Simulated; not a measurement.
**The energy per atom of La2Ti2O7 (P2_1)**

Aim: the relaxed structure and energy per atom of La2Ti2O7 (P2_1), a reference for formation energies.

Program: an electronic-structure code. Level of theory: plane-wave PAW DFT, r2SCAN; relaxation of a reference phase for chemical potentials; PAW set soft_1. Results are calculated unless marked as measured.

### Step 1. Set-up

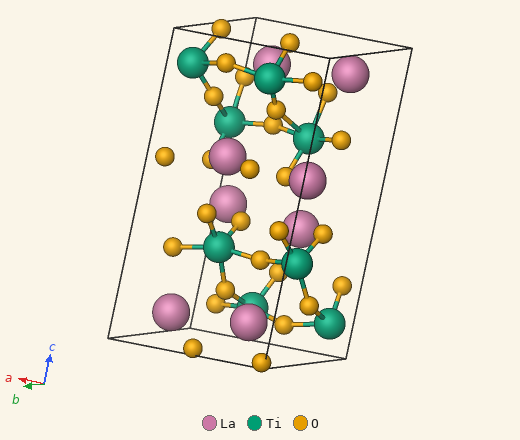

Start, viewed from a free direction; lanthanum pink, titanium teal, oxygen orange.

The cell holds 44 atoms: 8 La, 8 Ti and 28 O. Cell: a = 7.777 Å, b = 5.544 Å, c = 13.064 Å, α = 90.0°, β = 98.6°, γ = 90.0°.

### Step 2. Reference phase

Cell and atoms are relaxed together, until forces and stress fall under their thresholds.

r2scan/input.yaml reads:

```yaml
crystal:
  lattice:
    - [7.7766723, 0.0, 0.0]
    - [0.0, 5.5444604, 0.0]
    - [-1.9471733, 0.0, 12.9184065]
  atoms:
    - { symbol: La, position: [0.14740792, 0.65362909, 0.58077204] }
    - { symbol: La, position: [0.85259208, 0.15362909, 0.41922796] }
    - { symbol: La, position: [0.64963141, 0.69865932, 0.61012249] }
    - { symbol: La, position: [0.77294331, 0.73986071, 0.09813082] }
    - { symbol: La, position: [0.27881075, 0.74545903, 0.11481088] }
    - { symbol: La, position: [0.35036859, 0.19865932, 0.38987751] }
    - { symbol: La, position: [0.72118925, 0.24545903, 0.88518912] }
    - { symbol: La, position: [0.22705669, 0.23986071, 0.90186918] }
    - { symbol: Ti, position: [0.41788704, 0.20327681, 0.67457243] }
    - { symbol: Ti, position: [0.03063674, 0.23441748, 0.11806833] }
    - { symbol: Ti, position: [0.47360119, 0.73553225, 0.87969634] }
    - { symbol: Ti, position: [0.92339021, 0.20742779, 0.67828193] }
    - { symbol: Ti, position: [0.96936326, 0.73441748, 0.88193167] }
    - { symbol: Ti, position: [0.52639881, 0.23553225, 0.12030366] }
    - { symbol: Ti, position: [0.58211296, 0.70327681, 0.32542757] }
    - { symbol: Ti, position: [0.07660979, 0.70742779, 0.32171807] }
    - { symbol: O, position: [0.87743462, 0.4272433, 0.56970175] }
    - { symbol: O, position: [0.12256538, 0.9272433, 0.43029825] }
    - { symbol: O, position: [0.17461837, 0.28493259, 0.69549693] }
    - { symbol: O, position: [0.9718638, 0.04391225, 0.81417889] }
    - { symbol: O, position: [0.59570985, 0.9159644, 0.43945713] }
    - { symbol: O, position: [0.72709463, 0.80998926, 0.9074537] }
    - { symbol: O, position: [0.89683121, 0.53203637, 0.77417875] }
    - { symbol: O, position: [0.91430511, 0.94483653, 0.59189599] }
    - { symbol: O, position: [0.52499799, 0.47553298, 0.98087891] }
    - { symbol: O, position: [0.47500201, 0.97553298, 0.01912109] }
    - { symbol: O, position: [0.3830563, 0.92832219, 0.60353045] }
    - { symbol: O, position: [0.0281362, 0.54391225, 0.18582111] }
    - { symbol: O, position: [0.32679663, 0.66793582, 0.30780368] }
    - { symbol: O, position: [0.96631378, 0.47583247, 0.98314843] }
    - { symbol: O, position: [0.43780118, 0.04923798, 0.8157996] }
    - { symbol: O, position: [0.27290537, 0.30998926, 0.0925463] }
    - { symbol: O, position: [0.10316879, 0.03203637, 0.22582125] }
    - { symbol: O, position: [0.6169437, 0.42832219, 0.39646955] }
    - { symbol: O, position: [0.77610492, 0.19666348, 0.10715496] }
    - { symbol: O, position: [0.5090374, 0.0381959, 0.2294855] }
    - { symbol: O, position: [0.03368622, 0.97583247, 0.01685157] }
    - { symbol: O, position: [0.67320337, 0.16793582, 0.69219632] }
    - { symbol: O, position: [0.56219882, 0.54923798, 0.1842004] }
    - { symbol: O, position: [0.08569489, 0.44483653, 0.40810401] }
    - { symbol: O, position: [0.40429015, 0.4159644, 0.56054287] }
    - { symbol: O, position: [0.22389508, 0.69666348, 0.89284504] }
    - { symbol: O, position: [0.82538163, 0.78493259, 0.30450307] }
    - { symbol: O, position: [0.4909626, 0.5381959, 0.7705145] }
basis:
  ecutwfc: 500
  xc_grid: 2
hamiltonian:
  xc: r2scan
  pseudopotentials: { kind: paw, paw: { folder: soft_1 } }
kpoints:
  mp_grid: { grid: [4, 5, 2] }
scf:
  occupations: { method: fermi_dirac, width: 0.01 }
  max_iter: 150
output:
  forces: true
  stress: true
relax:
  f_tol: 0.01
  max_steps: 60
  cell: {}
checkpoint:
  write: "../r2scan.run"
  compress: false
  write_wavefunctions: false
  write_every: 100000
```

Launch:

```sh
dft run input.yaml --threads 4 --pin off --max-ram 6594MiB --backend cpu --events-out ev --progress --plain --runs-dir out
```

Numbers of over 12 decimals in the logs are rounded to 6 here.

Log:

```text
[... repeated set-up lines and file paths are left out, and long positions are rounded to six places ...]
Engine: dft, aarch64-unknown-linux-gnu
Pseudopotentials: kind: paw
Pseudopotential: La, paw, valence charge 11, recommended cutoff 500 eV (meta_gga), soft_1/La.paw
Pseudopotential: Ti, paw, valence charge 12, recommended cutoff 500 eV (meta_gga), soft_1/Ti.paw
Pseudopotential: O, paw, valence charge 6, recommended cutoff 500 eV (meta_gga), soft_1/O.paw
Functional definition: r2SCAN
  parameter k0 = 0.174
  parameter k1 = 0.065
  parameter a1 = 4.9479
  exchange = r2scan_x(k0 = k0, k1 = k1, a1 = a1)
  correlation = r2scan_c
Crystal: 44 atoms, lattice volume = 557.009 Å³
Basis set: ecut = 500 eV, 14143 PW (Γ), exchange–correlation on 120×90×192 points (8 copies of the dense FFT grid, shifted against one another)
Bands: 220, of which v1, the nominal top of the filled ones, is band 176 counted from 1 (175 counted from 0)
Symmetry: 2 space group operations
Space group: P21 (ITA 4), of the structure as read, at distance tolerance 8.2e-5 Å
k-points: 18 of 40 (time reversal used)
Non-local potential: La, projectors of the file, l = 0: 3, l = 1: 2, l = 2: 2, l = 3: 3
Non-local potential: Ti, projectors of the file, l = 0: 3, l = 1: 2, l = 2: 3, l = 3: 1
Non-local potential: O, projectors of the file, l = 0: 2, l = 1: 2, l = 2: 1
PAW form: soft (Blöchl's): semilocal exchange-correlation on the pseudo side does not see the compensation charge
PAW frozen core: La, regenerated for the run's functional (the file was generated under x = pbe(κ = 0.804, μ = 0.219515), c = pbe(β = 0.066725))
PAW frozen core: Ti, regenerated for the run's functional (the file was generated under x = pbe(κ = 0.804, μ = 0.219515), c = pbe(β = 0.066725))
PAW frozen core: O, regenerated for the run's functional (the file was generated under x = pbe(κ = 0.804, μ = 0.219515), c = pbe(β = 0.066725))
PAW one-centre angular grid: La, 974 points (default); XC on 160 Gauss nodes
PAW one-centre angular grid: Ti, 590 points (default); XC on 160 Gauss nodes
PAW one-centre angular grid: O, 302 points (default); XC on 160 Gauss nodes
Initial density: superposition of atomic densities (chi_scale 0.1, normalization cell, long waves kept (reshape's long-wave potential 0.08 eV rms))
Initial wavefunctions: pseudopotential atomic-orbital guess
Functional: x = r2scan, c = r2scan; τ floored in thin density (d = 2e-4 eV/Å³)
SCF iter   1: F=—  HF=-86160.133192 eV  |F-HF|=—  |Δ(HF+E_count)|=         —  Δρ=5.61e-2  dr2=2.29e1  dr2_τ=3.05e0  ethr=3.10e-3  ⟨swp⟩=4.0  Hψ=13289  notcnv=0
preconditioner: auto → Resta (q_TF=auto, 2.527 Å⁻¹)  ε∞=5.7  [insulator: Δε(μ)=3.719 eV  Ē_g=12.032 eV  σ=0.010 eV  W_gap=1.00  n_scr=152 (ndim 8)  ℏωp=25.9 eV  f_vac=0.000  D(μ)=0.00/eV (n_scr^D=0)  ε∞_Penn≈5.7]
SCF iter   2: F=—  HF=-86160.852654 eV  |F-HF|=—  |Δ(HF+E_count)|=   7.19e-1  Δρ=3.14e-2  dr2=5.11e0  dr2_τ=4.88e-1  ethr=3.10e-3  ⟨swp⟩=4.0  Hψ=7257  notcnv=0  defer=692
SCF iter   3: F=—  HF=-86161.689933 eV  |F-HF|=—  |Δ(HF+E_count)|=   8.37e-1  Δρ=1.60e-2  dr2=1.96e0  dr2_τ=9.88e-2  ethr=1.45e-3  ⟨swp⟩=3.5  Hψ=4926  notcnv=0  defer=404
automatic band count: iteration 3 solves 204 bands in place of 220: the levels show a gap, and the empty bands left out lie too high to hold charge; the band table lists the bands solved (type scf.n_extra_bands for more)
SCF iter   4: F=—  HF=-86161.693552 eV  |F-HF|=—  |Δ(HF+E_count)|=   3.62e-3  Δρ=6.67e-3  dr2=2.66e-1  dr2_τ=2.66e-2  ethr=5.56e-4  ⟨swp⟩=3.6  Hψ=6843  notcnv=0  defer=410
SCF iter   5: F=—  HF=-86161.682615 eV  |F-HF|=—  |Δ(HF+E_count)|=   1.09e-2  Δρ=2.28e-3  dr2=3.45e-2  dr2_τ=2.57e-3  ethr=7.56e-5  ⟨swp⟩=4.2  Hψ=5532  notcnv=0  defer=410
SCF iter   6: F=—  HF=-86161.688602 eV  |F-HF|=—  |Δ(HF+E_count)|=   5.99e-3  Δρ=1.13e-3  dr2=7.61e-3  dr2_τ=7.41e-4  ethr=9.79e-6  ⟨swp⟩=5.3  Hψ=6043  notcnv=0  defer=410
SCF iter   7: F=—  HF=-86161.689254 eV  |F-HF|=—  |Δ(HF+E_count)|=   6.52e-4  Δρ=5.03e-4  dr2=1.51e-3  dr2_τ=1.29e-4  ethr=2.16e-6  ⟨swp⟩=5.1  Hψ=5738  notcnv=0  defer=410
SCF iter   8: F=—  HF=-86161.689233 eV  |F-HF|=—  |Δ(HF+E_count)|=   2.07e-5  Δρ=2.14e-4  dr2=2.78e-4  dr2_τ=2.44e-5  ethr=4.29e-7  ⟨swp⟩=4.2  Hψ=5530  notcnv=0  defer=410
SCF iter   9: F=—  HF=-86161.689243 eV  |F-HF|=—  |Δ(HF+E_count)|=   9.56e-6  Δρ=6.07e-5  dr2=2.63e-5  dr2_τ=1.58e-6  ethr=7.89e-8  ⟨swp⟩=2.0  Hψ=5475  notcnv=0  defer=410
SCF iter  10: F=—  HF=-86161.689283 eV  |F-HF|=—  |Δ(HF+E_count)|=   4.07e-5  Δρ=4.19e-5  dr2=9.95e-6  dr2_τ=9.21e-7  ethr=7.47e-9  ⟨swp⟩=2.0  Hψ=6144  notcnv=0  defer=410
SCF iter  11: F=—  HF=-86161.689283 eV  |F-HF|=—  |Δ(HF+E_count)|=   4.48e-7  Δρ=1.39e-5  dr2=1.31e-6  dr2_τ=9.23e-8  ethr=2.83e-9  ⟨swp⟩=2.0  Hψ=5488  notcnv=0  defer=410
SCF iter  12: F=—  HF=-86161.689283 eV  |F-HF|=—  |Δ(HF+E_count)|=   1.25e-7  Δρ=7.42e-6  dr2=3.43e-7  dr2_τ=2.79e-8  ethr=3.73e-10  ⟨swp⟩=2.0  Hψ=5265  notcnv=0  defer=410
SCF iter  13: F=-86161.689283 eV  HF=-86161.689283 eV  |F-HF|=6.95e-8  |Δ(HF+E_count)|=  2.91e-10  Δρ=4.33e-6  dr2=9.73e-8  dr2_τ=1.14e-8  ethr=2.84e-11  ⟨swp⟩=4.0  Hψ=12672  notcnv=0
SCF 1 converged in 13 iterations: F = -86161.689283 eV  dr2 = 9.73e-8
  greatest PAW one-centre occupation: 1.000 electrons in one spin orbital (limit 2), on the Ti atom at site 11 (counted from 0), in its partial waves of l = 1
relax step   1: F+E_penalty+E_count = -86161.68928286 eV  Δ(F+E_penalty+E_count) = +0.000e0 eV  max|allowed force component| = 2.726e-1 eV/Å  Δτ_max = 0.0000 Å  P = +0.613 GPa  Ω = 557.009 Å³  (13 SCF iters, dr2 threshold 1.00e-7 eV, accepted)
[... the SCF cycles and remarks between the steps are left out from here to the last step ...]
relax step   2: F+E_penalty+E_count = -86161.68758629 eV  Δ(F+E_penalty+E_count) = +1.697e-3 eV  max|allowed force component| = 2.281e-1 eV/Å  Δτ_max = 0.0250 Å  P = -0.961 GPa  Ω = 563.136 Å³  energy of the carried Pulay correction = -3.943e-3 eV  (7 SCF iters, dr2 threshold 4.40e-6 eV, accepted)
relax step   3: F+E_penalty+E_count = -86161.71162055 eV  Δ(F+E_penalty+E_count) = -2.403e-2 eV  max|allowed force component| = 9.591e-2 eV/Å  Δτ_max = 0.0162 Å  P = -0.196 GPa  Ω = 560.095 Å³  energy of the carried Pulay correction = -1.994e-3 eV  (6 SCF iters, dr2 threshold 3.54e-6 eV, accepted)
relax step   4: F+E_penalty+E_count = -86161.71137520 eV  Δ(F+E_penalty+E_count) = +2.454e-4 eV  max|allowed force component| = 1.369e-1 eV/Å  Δτ_max = 0.0260 Å  P = -0.546 GPa  Ω = 561.574 Å³  energy of the carried Pulay correction = -2.944e-3 eV  (7 SCF iters, dr2 threshold 5.75e-7 eV, accepted)
[...]
SCF iter   5: F=-86161.721862 eV  HF=-86161.721862 eV  |F-HF|=1.89e-10  |Δ(HF+E_count)|=  2.91e-10  Δρ=2.15e-7  dr2=8.48e-11  dr2_τ=5.11e-11  ethr=1.00e-12  ⟨swp⟩=4.0  Hψ=13179  notcnv=0
SCF 8 converged in 5 iterations: F = -86161.721862 eV  dr2 = 8.48e-11
relax step   8: F+E_penalty+E_count = -86161.72186210 eV  Δ(F+E_penalty+E_count) = -2.183e-3 eV  max|allowed force component| = 9.925e-3 eV/Å  Δτ_max = 0.0000 Å  P = -0.012 GPa  Ω = 560.205 Å³  stress off target by 3.23e-2 GPa  SCF on the basis re-selected at this cell (its energy is not comparable with the rows above)  (5 SCF iters)
basis re-selected at this cell: Δ(F+E_penalty+E_count) = -2.183e-3 eV, ΔP = -0.002 GPa vs the last step (what re-selecting the basis moved, of the pressure what is left beyond the Pulay correction that the steps carried, after the strain that the cell walked [...]
SCF converged after 5 iterations
Free energy (F): -86161.721862 eV
Harris-Foulkes:  -86161.721862 eV  (|F-HF|=1.89e-10)
Internal energy: -86161.721862 eV  (E = F + TS)
E sigma→0 (E₀):  -86161.721862 eV
Fermi energy:    10.986474 eV
--- Per-component energies (eV) ---
  E_band       = -1700.019005
  E_kinetic    = 8495.189579
  E_local      = -20491.137355  (includes V_loc(G=0)·N_el)
  E_nonlocal   = 2582.901800
  E_hartree    = 8038.676375
  E_xc         = -4000.278486
  E_vxc        = -5457.362707  (∫ρ·V_xc dr)
  E_paw        = -56504.838859  (= ΣΔE_a)
  E_vpaw       = -3239.024802  (= ΣTr[D̂ρ^β])
  E_aug_tail   = 0.007395  (compensation charges beyond the density's cutoff)
  E_vtau       = 332.053671  (kinetic-family band-sum trace: ∫τ·v_τ [+ j·A + Jᵃ·Aᵃ] dr)
  E_ewald      = -24279.866094
  E_core_change = -2.376219  (= ΣΔE_core)
  E_smearing   = -0.000000  (= −TS)
  E_closure    = 0.000000  (closes the sum)
  Σ components = -86161.721862   (vs F -86161.721862, Δ=0.00e0)
--- Forces (eV/Å), atoms counted from 1 ---
  atom   1  La     0.00566582     0.00989566    -0.00520705
  atom   2  La    -0.00566582     0.00989566     0.00520705
  atom   3  La    -0.00010939    -0.00045015    -0.00321615
  atom   4  La     0.00110116     0.00094147    -0.00254085
  atom   5  La    -0.00014446     0.00130029     0.00405163
  atom   6  La     0.00010939    -0.00045015     0.00321615
  atom   7  La     0.00014446     0.00130029    -0.00405163
  atom   8  La    -0.00110116     0.00094147     0.00254085
  atom   9  Ti     0.00955921    -0.00635765     0.00421954
  atom  10  Ti     0.00298396    -0.00385048     0.00534263
  atom  11  Ti     0.00354956    -0.00661733    -0.00554053
  atom  12  Ti    -0.00867531    -0.00190793     0.00942387
  atom  13  Ti    -0.00298396    -0.00385048    -0.00534263
  atom  14  Ti    -0.00354956    -0.00661733     0.00554053
  atom  15  Ti    -0.00955921    -0.00635765    -0.00421954
  atom  16  Ti     0.00867531    -0.00190793    -0.00942387
  atom  17  O     -0.00375307    -0.00121686    -0.00611705
  atom  18  O      0.00375307    -0.00121686     0.00611705
  atom  19  O      0.00200389     0.00367617     0.00391873
  atom  20  O     -0.00022973    -0.00068196     0.00355864
  atom  21  O      0.00347375    -0.00145748     0.00672462
  atom  22  O      0.00090172     0.00221601     0.00436999
  atom  23  O      0.00422808     0.00127226    -0.00067510
  atom  24  O     -0.00235350    -0.00520937    -0.00105753
  atom  25  O     -0.00549978     0.00032293     0.00113767
  atom  26  O      0.00549978     0.00032293    -0.00113767
  atom  27  O     -0.00461578    -0.00088648    -0.00089328
  atom  28  O      0.00022973    -0.00068196    -0.00355864
  atom  29  O     -0.00128461     0.00202695     0.00271905
  atom  30  O      0.00424908     0.00280200    -0.00008456
  atom  31  O      0.00006557     0.00163931     0.00386983
  atom  32  O     -0.00090172     0.00221601    -0.00436999
  atom  33  O     -0.00422808     0.00127226     0.00067510
  atom  34  O      0.00461578    -0.00088648     0.00089328
  atom  35  O     -0.00096434     0.00013859    -0.00472851
  atom  36  O      0.00327016     0.00176479    -0.00014941
  atom  37  O     -0.00424908     0.00280200     0.00008456
  atom  38  O      0.00128461     0.00202695    -0.00271905
  atom  39  O     -0.00006557     0.00163931    -0.00386983
  atom  40  O      0.00235350    -0.00520937     0.00105753
  atom  41  O     -0.00347375    -0.00145748    -0.00672462
  atom  42  O      0.00096434     0.00013859     0.00472851
  atom  43  O     -0.00200389     0.00367617    -0.00391873
  atom  44  O     -0.00327016     0.00176479     0.00014941
  max |Σ_I F_I| component: 1.28e-3 eV/Å
--- Stress (GPa, compression-positive) ---
       -0.018932       0.000000      -0.000402
        0.000000       0.014099      -0.000000
       -0.000403      -0.000000      -0.032307
  P = ⅓ Tr σ = -0.0124 GPa (-0.124 kbar)
--- Relaxed structure (7 steps of the walk, 6 accepted, 1 SCFs on fresh bases) ---
  F+E_penalty+E_count = -86161.72186210 eV   max|allowed force component| = 9.925e-3 eV/Å   (the final SCF, on the basis selected at the relaxed cell)
  cell:  # Å, volume = 560.2048 Å³
    - [7.784236, -2.0583799992041964e-19, -0.000927012]
    - [-1.4675436939447328e-19, 5.562326, 1.8877511744416144e-18]
    - [-1.950607, 4.449935873296603e-18, 12.938447]
  atoms:
    - { symbol: La, position: [0.147549, 0.650059, 0.581759] }
    - { symbol: La, position: [0.852451, 0.150059, 0.418241] }
    - { symbol: La, position: [0.649687, 0.694483, 0.611184] }
    - { symbol: La, position: [0.773280, 0.740178, 0.097340] }
    - { symbol: La, position: [0.279158, 0.746009, 0.114800] }
    - { symbol: La, position: [0.350313, 0.194483, 0.388816] }
    - { symbol: La, position: [0.720842, 0.246009, 0.885200] }
    - { symbol: La, position: [0.226720, 0.240178, 0.902660] }
    - { symbol: Ti, position: [0.417244, 0.199431, 0.674037] }
    - { symbol: Ti, position: [0.031813, 0.234282, 0.119252] }
    - { symbol: Ti, position: [0.472535, 0.735634, 0.879060] }
    - { symbol: Ti, position: [0.923080, 0.203859, 0.677508] }
    - { symbol: Ti, position: [0.968187, 0.734282, 0.880748] }
    - { symbol: Ti, position: [0.527465, 0.235634, 0.120940] }
    - { symbol: Ti, position: [0.582756, 0.699431, 0.325963] }
    - { symbol: Ti, position: [0.076920, 0.703859, 0.322492] }
    - { symbol: O, position: [0.878076, 0.423964, 0.569886] }
    - { symbol: O, position: [0.121924, 0.923964, 0.430114] }
    - { symbol: O, position: [0.173932, 0.282369, 0.695180] }
    - { symbol: O, position: [0.970431, 0.045449, 0.814008] }
    - { symbol: O, position: [0.596341, 0.913711, 0.438793] }
    - { symbol: O, position: [0.726687, 0.810859, 0.906813] }
    - { symbol: O, position: [0.896303, 0.535553, 0.773639] }
    - { symbol: O, position: [0.913895, 0.943331, 0.592346] }
    - { symbol: O, position: [0.524106, 0.479716, 0.980412] }
    - { symbol: O, position: [0.475894, 0.979716, 0.019588] }
    - { symbol: O, position: [0.383294, 0.928103, 0.603041] }
    - { symbol: O, position: [0.029569, 0.545449, 0.185992] }
    - { symbol: O, position: [0.327434, 0.670073, 0.308221] }
    - { symbol: O, position: [0.966511, 0.480372, 0.982364] }
    - { symbol: O, position: [0.437877, 0.049839, 0.815450] }
    - { symbol: O, position: [0.273313, 0.310859, 0.093187] }
    - { symbol: O, position: [0.103697, 0.035553, 0.226361] }
    - { symbol: O, position: [0.616706, 0.428103, 0.396959] }
    - { symbol: O, position: [0.776752, 0.200149, 0.107582] }
    - { symbol: O, position: [0.509942, 0.041474, 0.229422] }
    - { symbol: O, position: [0.033489, 0.980372, 0.017636] }
    - { symbol: O, position: [0.672566, 0.170073, 0.691779] }
    - { symbol: O, position: [0.562123, 0.549839, 0.184550] }
    - { symbol: O, position: [0.086105, 0.443331, 0.407654] }
    - { symbol: O, position: [0.403659, 0.413711, 0.561207] }
    - { symbol: O, position: [0.223248, 0.700149, 0.892418] }
    - { symbol: O, position: [0.826068, 0.782369, 0.304820] }
    - { symbol: O, position: [0.490058, 0.541474, 0.770578] }
```

Run time: 20 min. Hardware: 4 threads of Arm Neoverse V1, shared host; peak memory 4.3 GiB.

The steps of the relaxation:

| step | energy less that of the first step (eV) | largest force component (eV/Å) | pressure (GPa) | volume (Å³) |
| --- | --- | --- | --- | --- |
| 1 | 0.0000 | 0.2726 | 0.61 | 557.01 |
| 2 | 0.0017 | 0.2281 | -0.96 | 563.14 |
| 3 | -0.0223 | 0.0959 | -0.20 | 560.09 |
| 4 | -0.0221 | 0.1369 | -0.55 | 561.57 |
| 5 | -0.0292 | 0.0536 | 0.12 | 559.94 |
| 6 | -0.0277 | 0.1250 | -0.04 | 560.12 |
| 7 | -0.0304 | 0.0099 | -0.01 | 560.20 |
| 8* | -0.0326 | 0.0099 | -0.01 | 560.20 |

Relaxation steps marked * repeat the geometry before them on a plane-wave basis chosen anew for their cell, so energy and pressure can jump there. Relaxation step 6 was tried and not accepted.

The run keeps the 2 symmetry operations that it works with, so distortions that break them were not tested.

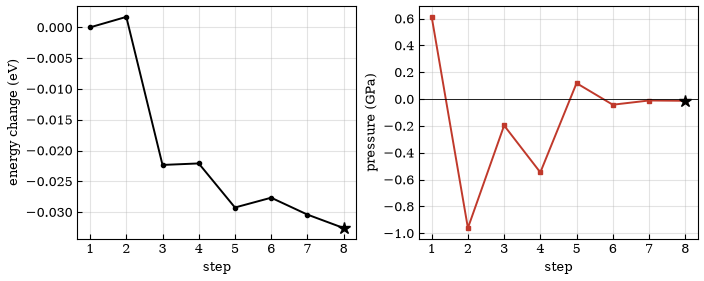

Energy and pressure along the relaxation. Stars mark steps on a basis chosen anew.

| cell as run | before | after | change |
| --- | --- | --- | --- |
| a (Å) | 7.777 | 7.784 | +0.1 % |
| b (Å) | 5.544 | 5.562 | +0.3 % |
| c (Å) | 13.064 | 13.085 | +0.2 % |
| volume (Å³/atom) | 12.66 | 12.73 | +0.6 % |

The atoms that moved most (Å, as changes of fractional coordinates times the final cell):

| atom | dx | dy | dz | length |
| --- | --- | --- | --- | --- |
| O30 | 0.003 | 0.025 | -0.010 | 0.027 |
| O37 | -0.003 | 0.025 | 0.010 | 0.027 |
| La6 | 0.002 | -0.023 | -0.014 | 0.027 |
| La3 | -0.002 | -0.023 | 0.014 | 0.027 |
| O25 | -0.006 | 0.023 | -0.006 | 0.025 |
| O26 | 0.006 | 0.023 | 0.006 | 0.025 |
| La2 | 0.001 | -0.020 | -0.013 | 0.024 |
| La1 | -0.001 | -0.020 | 0.013 | 0.024 |

This step gave:

| Property | Result |
| --- | --- |
| energy per atom on the program's zero | -1958.2210 eV |

The relaxation ends with a largest force component of 0.0099 eV/Å and a pressure of -0.01 GPa.

### Step 3. What came out

| Quantity | Value |
| --- | --- |
| formation energy from La (dhcp), Ti (hcp) and O (O2 molecule) | -3.637 eV/atom |
| volume per atom, start and end | 12.66 and 12.73 Å³ |
| cell vectors at the end, lengths | 7.784, 5.562, 13.085 Å |

In words: The cell grew by 0.6 % in volume. From the first step to the last the energy fell by 0.033 eV, across changes of basis, and the largest move was 0.027 Å (O30 and 3 other atoms alike). The energy per atom is on the program's own zero and has a meaning only in differences between runs alike.

[Logs are printed without paths, hosts, clocks, repeated set-up lines and the standing remarks that a program may print on its own settings, such as how far it seeks lower states.]

[Elemental Th, Pa, Ac and Ra were run at their measured lattice, without relaxation.]

[Hosts, paths, dates, database ids (printed as entryN), source tags and the programs' standing remarks are cut or masked in the printed files.]
